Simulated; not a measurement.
Single-point calculation, with input and output: Ag

Ag (P6₃/mmc, 4 atoms in the cell), computed with DFT PBEsol, scalar-relativistic, plane waves, PAW, no spin polarisation.

The structure derives from an entry of the Crystallography Open Database. It belongs to a series of runs on one base structure; here: the relaxed cell repeated 2 times. Figures and captions count atoms from 1; the log counts them from 0 in places.

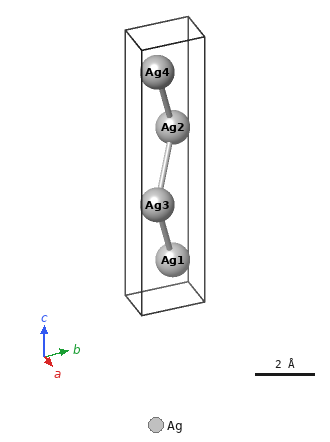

The input geometry (ball-and-stick view of the cell of the calculation, seen slightly off an axis; atoms are numbered from 1 in the order of the input). Near neighbours in the crystal (not all of them lie inside the picture): Ag has 12 Ag at 2.87 Å.

## The input
```yaml
crystal:
  lattice:
    - [2.8670626691, 0.0, 0.0]
    - [-1.4335313346, 2.4829491057, 0.0]
    - [0.0, 0.0, 9.3814298626]
  atoms:
    - { symbol: Ag, position: [0.3333333333, 0.6666666667, 0.125] }
    - { symbol: Ag, position: [0.3333333333, 0.6666666667, 0.625] }
    - { symbol: Ag, position: [0.6666666667, 0.3333333333, 0.375] }
    - { symbol: Ag, position: [0.6666666667, 0.3333333333, 0.875] }
basis:
  ecutwfc: 420
kpoints:
  mp_grid: { grid: [12, 12, 4] }
hamiltonian:
  xc: pbesol
scf:
  occupations: { method: gaussian, width: 0.15 }
output:
  forces: true
  stress: true
  eigenvalues: true
  write_density: true
  write_potential: true
  elf: true
  volumetric_format: npy
```

Machine: 1 thread of AMD EPYC (Zen 3), 64 GiB of memory available, shared host.

Launched with:
```bash
dft run input.yaml --threads 1 --pin off --max-ram 2560MiB --backend cpu --events-out ev --progress --plain --runs-dir out
```

## Log
```
Engine: dft, x86_64-unknown-linux-gnu
Pseudopotentials: kind: paw
Pseudopotential: Ag, paw, valence charge 19, recommended cutoff 420 eV (normal), Ag.paw
Functional definition: PBEsol
  exchange = pbesol_x
  correlation = pbesol_c
Crystal: 4 atoms, lattice volume = 66.784 Å³
Basis set: ecut = 420 eV, 1315 PW (Γ), exchange–correlation on 40×40×128 points (8 copies of the dense FFT grid, shifted against one another)
Bands: 46, of which v1, the nominal top of the filled ones, is band 38 counted from 1 (37 counted from 0)
Symmetry: 48 space group operations
Space group: P63/mmc (ITA 194), of the structure as read, at distance tolerance 4.1e-5 Å
k-points: 57 of 576
Non-local potential: Ag, projectors of the file, l = 0: 3, l = 1: 2, l = 2: 2, l = 3: 1
PAW form: soft (Blöchl's): semilocal exchange-correlation on the pseudo side does not see the compensation charge
PAW frozen core: Ag, regenerated for the run's functional, and the local potential with it (the file was generated under x = pbe(κ = 0.804, μ = 0.2195149727645171), c = pbe(β = 0.06672455060314922))
PAW one-centre angular grid: Ag, 590 points (default); XC on 64 Gauss nodes
Initial density: superposition of atomic densities (neutral atoms: chi_scale 0, normalization atom), corrected by the library's trained network
Initial wavefunctions: pseudopotential atomic-orbital guess
Functional: x = pbesol(κ = 0.804, μ = 0.12345679012345678), c = pbesol(β = 0.046)
SCF iter   1: F=—  HF=-30088.977776 eV  |F-HF|=—  |Δ(HF+E_count)|=         —  Δρ=9.60e-3  dr2=5.57e-2  ethr=1.77e-3  ⟨swp⟩=5.4  Hψ=8246  notcnv=0  defer=47
preconditioner: auto → Resta (q_TF=auto, 2.788 Å⁻¹)  ε∞=8.0  [insulator: Δε(μ)=0.157 eV  Ē_g=11.390 eV  σ=0.150 eV  W_gap=0.52  n_scr=26 (ndim 8)  ℏωp=30.1 eV  f_vac=0.000  D(μ)=1.18/eV (n_scr^D=4)  ε∞_Penn≈8.0]
SCF iter   2: F=—  HF=-30088.962902 eV  |F-HF|=—  |Δ(HF+E_count)|=   1.49e-2  Δρ=2.15e-3  dr2=2.08e-3  ethr=7.33e-5  ⟨swp⟩=2.0  Hψ=4165  notcnv=0  defer=52
SCF iter   3: F=—  HF=-30088.962424 eV  |F-HF|=—  |Δ(HF+E_count)|=   4.78e-4  Δρ=1.01e-3  dr2=2.85e-4  ethr=2.73e-6  ⟨swp⟩=2.3  Hψ=3347  notcnv=0  defer=52
SCF iter   4: F=—  HF=-30088.962389 eV  |F-HF|=—  |Δ(HF+E_count)|=   3.50e-5  Δρ=1.03e-4  dr2=3.75e-6  ethr=3.75e-7  ⟨swp⟩=2.8  Hψ=5019  notcnv=0  defer=52
SCF iter   5: F=—  HF=-30088.962374 eV  |F-HF|=—  |Δ(HF+E_count)|=   1.46e-5  Δρ=1.94e-5  dr2=2.37e-7  ethr=4.94e-9  ⟨swp⟩=2.5  Hψ=4591  notcnv=0  defer=52
SCF iter   6: F=-30088.962374 eV  HF=-30088.962374 eV  |F-HF|=3.46e-10  |Δ(HF+E_count)|=   1.87e-8  Δρ=2.26e-6  dr2=2.76e-9  ethr=1.32e-10  ⟨swp⟩=11.2  Hψ=15620  notcnv=0
SCF 1 converged in 6 iterations: F = -30088.962374 eV  dr2 = 2.76e-9
  greatest PAW one-centre occupation: 1.001 electrons in one spin orbital (limit 2), on the Ag atom at site 3 (counted from 0), in its partial waves of l = 0
```

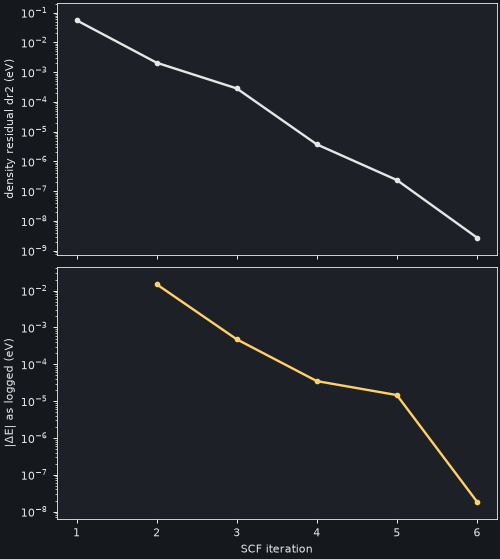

Convergence of the self-consistent field: density residual dr2 and size of the energy change against the SCF iteration. The residual falls at every step.

```
SCF converged after 6 iterations
Free energy (F): -30088.962374 eV
Harris-Foulkes:  -30088.962374 eV  (|F-HF|=3.46e-10)
Internal energy: -30088.949942 eV  (E = F + TS)
E sigma→0 (E₀):  -30088.956158 eV
Entropy (-TS):   -0.012432 eV (-3.108 meV/atom)
Fermi energy:    17.576470 eV
--- Per-component energies (eV) ---
  E_band       = -913.772974
  E_kinetic    = 2110.109907
  E_local      = -8646.252413  (includes V_loc(G=0)·N_el)
  E_nonlocal   = 329.871434
  E_hartree    = 3937.572227
  E_xc         = -735.357472
  E_vxc        = -938.315522  (∫ρ·V_xc dr)
  E_paw        = -15337.925987  (= ΣΔE_a)
  E_vpaw       = -1644.330792  (= ΣTr[D̂ρ^β])
  E_aug_tail   = 0.001201  (compensation charges beyond the density's cutoff)
  E_ewald      = -11748.259796
  E_core_change = 1.290956  (= ΣΔE_core)
  E_smearing   = -0.012432  (= −TS)
  E_closure    = -0.000000  (closes the sum)
  Σ components = -30088.962374   (vs F -30088.962374, Δ=0.00e0)
--- Forces (eV/Å), atoms counted from 1 ---
  atom   1  Ag     0.00000000    -0.00000000     0.00000000
  atom   2  Ag     0.00000000    -0.00000000     0.00000000
  atom   3  Ag    -0.00000000     0.00000000     0.00000000
  atom   4  Ag    -0.00000000     0.00000000     0.00000000
  max |Σ_I F_I| component: 4.63e-18 eV/Å
--- Stress (GPa, compression-positive) ---
        0.361407       0.000000       0.000000
        0.000000       0.361407       0.000000
        0.000000       0.000000      -0.216189
  P = ⅓ Tr σ = 0.1689 GPa (1.689 kbar)
--- Band table (eV; the first three rows and the last of 57) ---
  k-point 0: bands = ["-74.2391", "-74.2296", "-74.2296", "-74.2201", "-37.8267", "-37.7380", "-37.7380", "-37.6709", "-37.6709", "-37.6575", "-37.6575", "-37.6575", "-37.6575", "-37.6483", "-37.6441", "-37.6441", "9.6501", "11.0877", "11.0877", "11.1309", "12.8130", "12.8636", "12.8636", "12.8636", "12.8636", "12.9213", "12.9213", "13.0273", "13.0273", "13.1722", "13.1722", "13.5475", "13.5475", "14.2779", "14.2779", "14.2779", "14.2779", "14.6068", "14.6068", "17.1102", "21.3266", "28.8710", "28.8710", "33.2134", "33.5780", "33.5780"]
  k-point 1: bands = ["-74.2384", "-74.2332", "-74.2260", "-74.2208", "-37.8200", "-37.7720", "-37.7038", "-37.6698", "-37.6698", "-37.6626", "-37.6626", "-37.6552", "-37.6523", "-37.6523", "-37.6451", "-37.6451", "9.7745", "10.6400", "11.1559", "11.2435", "12.7323", "12.7864", "12.8233", "12.8233", "12.8871", "12.8871", "12.9478", "12.9478", "13.1379", "13.1379", "13.6336", "13.6336", "13.8503", "14.0637", "14.0637", "14.4432", "14.4432", "14.5943", "14.5943", "16.3847", "22.2584", "26.4797", "31.1108", "33.0415", "33.5365", "33.9689"]
  k-point 2: bands = ["-74.2363", "-74.2363", "-74.2229", "-74.2229", "-37.8008", "-37.8008", "-37.6747", "-37.6747", "-37.6669", "-37.6669", "-37.6669", "-37.6669", "-37.6480", "-37.6480", "-37.6480", "-37.6480", "10.1301", "10.1301", "11.2147", "11.2147", "12.7293", "12.7293", "12.8360", "12.8360", "12.8360", "12.8360", "13.0512", "13.0512", "13.0512", "13.0512", "13.8322", "13.8322", "13.8322", "13.8322", "14.5463", "14.5463", "14.5463", "14.5463", "15.0681", "15.0681", "24.1981", "24.1981", "32.5340", "32.5340", "34.1714", "34.1714"]
  k-point 56: bands = ["-74.2151", "-74.2151", "-74.2151", "-74.2151", "-37.7764", "-37.7764", "-37.7764", "-37.7764", "-37.7721", "-37.7721", "-37.7360", "-37.7360", "-37.6973", "-37.6973", "-37.6973", "-37.6973", "11.8718", "11.8718", "12.0723", "12.0723", "12.0723", "12.0723", "12.5935", "12.5935", "12.9177", "12.9177", "12.9177", "12.9177", "13.5731", "13.5731", "14.1348", "14.1348", "14.5583", "14.5583", "14.5583", "14.5583", "21.1758", "21.1758", "21.1758", "21.1758", "21.5864", "21.5864", "25.1628", "25.1628", "25.1628", "25.1628"]
```

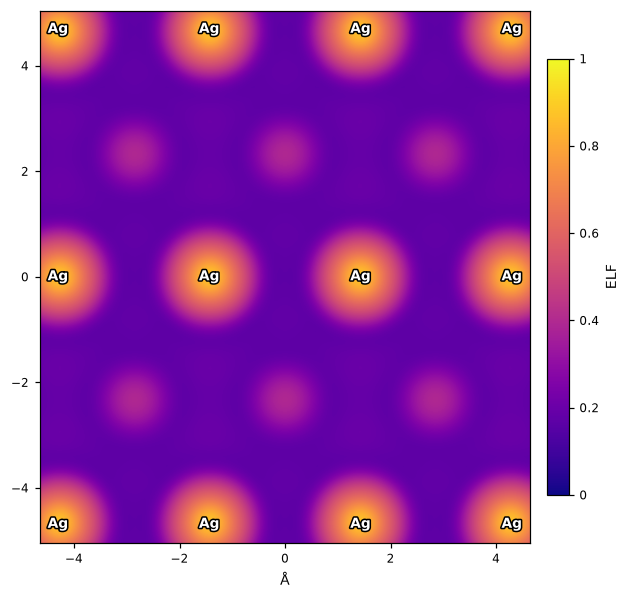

ELF on the (100) plane of the calculation cell. Ag–Ag (2.87 Å): the ELF is about 0.15 at the midpoint (no shared electron pair). The strong features right at Ag lie inside the PAW spheres (semicore, d or f shells) and say nothing about bonding. In a PAW calculation such maps are meaningful between the atoms, not at the nuclei.

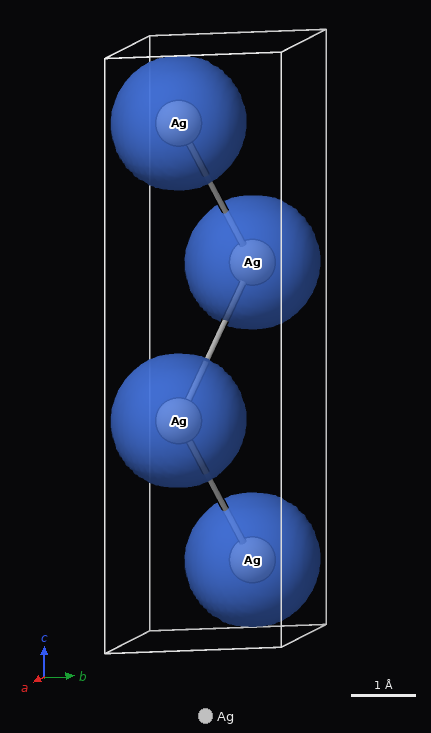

Isosurface of the valence pseudo-density at 0.5 e/Å³ (blue), seen slightly off an axis. Sticks mark near contacts. The outline is the calculation cell. At this value the density breaks into separate islands; it holds about 85 % of the electrons treated as valence (semicore included). It is pinched off along the Ag–Ag (2.87 Å) contacts. On the grid the lowest density along these lines, outside the cores, is 0.22 e/Å³ (Ag–Ag, 2.87 Å).

## Summary

- outcome: converged
- space group (tolerance 0.01 Å): P6₃/mmc (194)
- electrons treated: 76
- free energy: −30088.9624 eV
- Fermi energy: 17.576 eV
- gap on the k-point mesh: none (metallic)
- pressure: 0.17 GPa
- largest force (length of the vector): under 0.001 eV/Å
- wall time: 11 s
- peak memory: 0.45 GiB
